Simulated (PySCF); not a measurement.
# [CH3]+ (SMILES [CH3+]): wB97X-V/6-31G

What is the vertical ionisation energy of [CH3]+ at wB97X-V/6-31G? 

The results are computed with PySCF 2.14.0.

10 further runs of the same task are left out: 10 set aside as unsound or not needed.

## Step 1: The molecule

[CH3]+: 4 atoms, total charge +1, spin state singlet. As SMILES, `[CH3+]`. The shape is that of a GFN2-xTB optimisation.

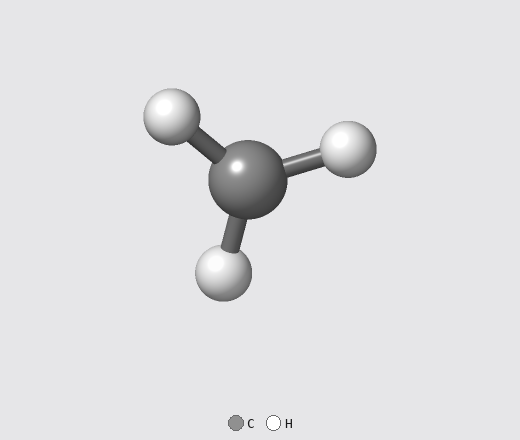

Viewed from a chosen angle; carbon grey, hydrogen white.

## Step 2: The energy at wB97X-V/6-31G

File job.py:

```python
# [CH3+]
from pyscf import gto, dft

mol = gto.M(
    atom='''
C      0.000420    -0.000440    -0.000010
H      0.271950     0.604130     0.882170
H     -1.001660     0.102540    -0.449280
H      0.729290    -0.706230    -0.432890
''',
    verbose=4,
    basis='6-31g',
    charge=1,
    max_memory=1860,
)

mf = dft.RKS(mol)
mf.xc = 'wb97x-v'
mf.nlcgrids.level = 1
mf.grids.level = 5
mf.conv_tol = 1e-10
mf.kernel()
if not mf.converged:
    mf = mf.newton().run(mf.mo_coeff, mf.mo_occ)

e_tot = mf.e_tot
print('Final energy', e_tot)
```

Launch:

```bash
OMP_NUM_THREADS=1 python job.py
```

Log:

```text
PySCF version 2.14.0

[INPUT] num. atoms = 4
[INPUT] num. electrons = 8
[INPUT] charge = 1
[INPUT] spin (= nelec alpha-beta = 2S) = 0
[INPUT] symmetry False subgroup None
[INPUT] Mole.unit = angstrom
[INPUT] Symbol           X                Y                Z      unit          X                Y                Z       unit  Magmom
[INPUT]  1 C      0.000420000000  -0.000440000000  -0.000010000000 AA    0.000793684972  -0.000831479495  -0.000018897261 Bohr   0.0
[INPUT]  2 H      0.271950000000   0.604130000000   0.882170000000 AA    0.513911019575   1.141640243633   1.667059695308 Bohr   0.0
[INPUT]  3 H     -1.001660000000   0.102540000000  -0.449280000000 AA   -1.892863069932   0.193772516813  -0.849016153245 Bohr   0.0
[INPUT]  4 H      0.729290000000  -0.706230000000  -0.432890000000 AA    1.378158365384  -1.334581280952  -0.818043542063 Bohr   0.0

nuclear repulsion = 9.46533977314568
number of shells = 11
number of NR pGTOs = 34
number of NR cGTOs = 15
basis = 6-31g
ecp = {}

******** <class 'pyscf.dft.rks.RKS'> ********
method = RKS
initial guess = minao
damping factor = 0
level_shift factor = 0
DIIS = <class 'pyscf.scf.diis.CDIIS'>
diis_start_cycle = 1
diis_space = 8
diis_damp = 0
SCF conv_tol = 1e-10
SCF conv_tol_grad = None
SCF max_cycles = 50
direct_scf = True
direct_scf_tol = 1e-13
XC library pyscf.dft.libxc version 7.0.0
    S. Lehtola, C. Steigemann, M. J.T. Oliveira, and M. A.L. Marques.,  SoftwareX 7, 1–5 (2018)
XC functionals = wb97x-v
    N. Mardirossian and M. Head-Gordon.,  Phys. Chem. Chem. Phys. 16, 9904-9924 (2014)
radial grids:
    Treutler-Ahlrichs [JCP 102, 346 (1995); DOI:10.1063/1.469408] (M4) radial grids

becke partition: Becke, JCP 88, 2547 (1988); DOI:10.1063/1.454033
pruning grids: <function nwchem_prune>
grids dens level: 5
symmetrized grids: False
atomic radii adjust function: <function treutler_atomic_radii_adjust>
** Following is NLC and NLC Grids **
NLC functional = wb97x-v
radial grids:
    Treutler-Ahlrichs [JCP 102, 346 (1995); DOI:10.1063/1.469408] (M4) radial grids

becke partition: Becke, JCP 88, 2547 (1988); DOI:10.1063/1.454033
pruning grids: <function nwchem_prune>
grids dens level: 1
symmetrized grids: False
atomic radii adjust function: <function treutler_atomic_radii_adjust>
small_rho_cutoff = 0
Set gradient conv threshold to 1e-05
Initial guess from minao.
tot grids = 113600
tot grids = 12600
init E= -39.5636295690934
  HOMO = -0.467736464714439  LUMO = -0.158497924127769  gap/eV = 8.41481
cycle= 1 E= -39.40717482908  delta_E= 0.156  |g|= 0.373  |ddm|= 1.37
  HOMO = -0.972763603413205  LUMO = -0.47872944047407  gap/eV = 13.44335
cycle= 2 E= -39.4487185868294  delta_E= -0.0415  |g|= 0.173  |ddm|= 0.491
  HOMO = -0.897438439996093  LUMO = -0.381062751688854  gap/eV = 14.05130
cycle= 3 E= -39.4563833894937  delta_E= -0.00766  |g|= 0.00955  |ddm|= 0.143
  HOMO = -0.891821468914125  LUMO = -0.375741302851288  gap/eV = 14.04326
cycle= 4 E= -39.456428871318  delta_E= -4.55e-05  |g|= 0.00125  |ddm|= 0.0286
  HOMO = -0.891699522799774  LUMO = -0.37559193638118  gap/eV = 14.04400
cycle= 5 E= -39.4564297691433  delta_E= -8.98e-07  |g|= 8.17e-05  |ddm|= 0.00439
  HOMO = -0.891709542360497  LUMO = -0.37556609591094  gap/eV = 14.04498
cycle= 6 E= -39.4564297723343  delta_E= -3.19e-09  |g|= 6.19e-06  |ddm|= 0.000205
  HOMO = -0.891709598334965  LUMO = -0.375567103202035  gap/eV = 14.04495
cycle= 7 E= -39.4564297723543  delta_E= -2e-11  |g|= 3.12e-07  |ddm|= 2.02e-05
  HOMO = -0.891709667051547  LUMO = -0.375567069613612  gap/eV = 14.04496
Extra cycle  E= -39.4564297723543  delta_E= -4.26e-14  |g|= 7.01e-08  |ddm|= 7.55e-07
converged SCF energy = -39.4564297723543
Final energy -39.45642977235433
```

Wall time 6.3 s (1 thread of Arm Neoverse V1, shared host); peak memory 0.16 GiB.

## Step 3: Doublet [CH3]2+ at the same level

File calc.py:

```python
from pyscf import gto, dft

mol = gto.Mole()
mol.atom = 'C 0.000420 -0.000440 -0.000010; H 0.271950 0.604130 0.882170; H -1.001660 0.102540 -0.449280; H 0.729290 -0.706230 -0.432890'
mol.basis = '6-31g'
mol.verbose = 4
mol.max_memory = 1860
mol.charge = 2
mol.spin = 1
mol.build()

mf = dft.UKS(mol, xc='wb97x-v')
mf.grids.level = 5
mf.nlcgrids.level = 1
mf.conv_tol = 1e-10
mf.kernel()
if not mf.converged:
    mf = mf.newton().run(mf.mo_coeff, mf.mo_occ)

e_final = mf.e_tot
print(f'total energy: {e_final:.8f} hartree')
```

Launch:

```bash
OMP_NUM_THREADS=1 python calc.py
```

Log:

```text
PySCF version 2.14.0

[INPUT] num. atoms = 4
[INPUT] num. electrons = 7
[INPUT] charge = 2
[INPUT] spin (= nelec alpha-beta = 2S) = 1
[INPUT] symmetry False subgroup None
[INPUT] Mole.unit = angstrom
[INPUT] Symbol           X                Y                Z      unit          X                Y                Z       unit  Magmom
[INPUT]  1 C      0.000420000000  -0.000440000000  -0.000010000000 AA    0.000793684972  -0.000831479495  -0.000018897261 Bohr   0.0
[INPUT]  2 H      0.271950000000   0.604130000000   0.882170000000 AA    0.513911019575   1.141640243633   1.667059695308 Bohr   0.0
[INPUT]  3 H     -1.001660000000   0.102540000000  -0.449280000000 AA   -1.892863069932   0.193772516813  -0.849016153245 Bohr   0.0
[INPUT]  4 H      0.729290000000  -0.706230000000  -0.432890000000 AA    1.378158365384  -1.334581280952  -0.818043542063 Bohr   0.0

nuclear repulsion = 9.46533977314568
number of shells = 11
number of NR pGTOs = 34
number of NR cGTOs = 15
basis = 6-31g
ecp = {}

[... 44 lines left out ...]
WARN: beta  nocc = 3  HOMO -0.468245104447299 >= LUMO -0.467736464714439
[... 70 lines left out ...]
converged SCF energy = -38.5177348399731  <S^2> = 0.75266275  2S+1 = 2.002661
total energy: -38.51773484 hartree
```

Run time: 15 s. Hardware: 1 thread of Arm Neoverse V1, shared host; peak memory 0.18 GiB.

## Step 4: What came out

At wB97X-V/6-31G:

| quantity | value |
| --- | --- |
| singlet [CH3]+: total energy | -39.45643 Eh |
| singlet [CH3]+: HOMO energy | -24.26 eV |
| singlet [CH3]+: LUMO energy | -10.22 eV |
| singlet [CH3]+: HOMO–LUMO gap | 14.04 eV |
| doublet [CH3]2+: total energy | -38.51773 Eh |
| doublet [CH3]2+: HOMO energy (highest over α and β) | -35.03 eV |
| doublet [CH3]2+: LUMO energy (lowest over α and β) | -26.79 eV |
| doublet [CH3]2+: ⟨S²⟩ | 0.753 |
| vertical ionisation energy (to the doublet dication) | 25.543 eV |

**Reading.** Removing an electron at fixed nuclei costs 25.54 eV (589 kcal/mol). −ε(HOMO) before ionisation, 24.26 eV, is 1.28 eV below this ionisation energy. Mulliken charges (singlet [CH3]+) run from -0.02 on C1 to +0.34 on H2. Mulliken charges (doublet [CH3]2+) run from +0.31 on C1 to +0.59 on H2.
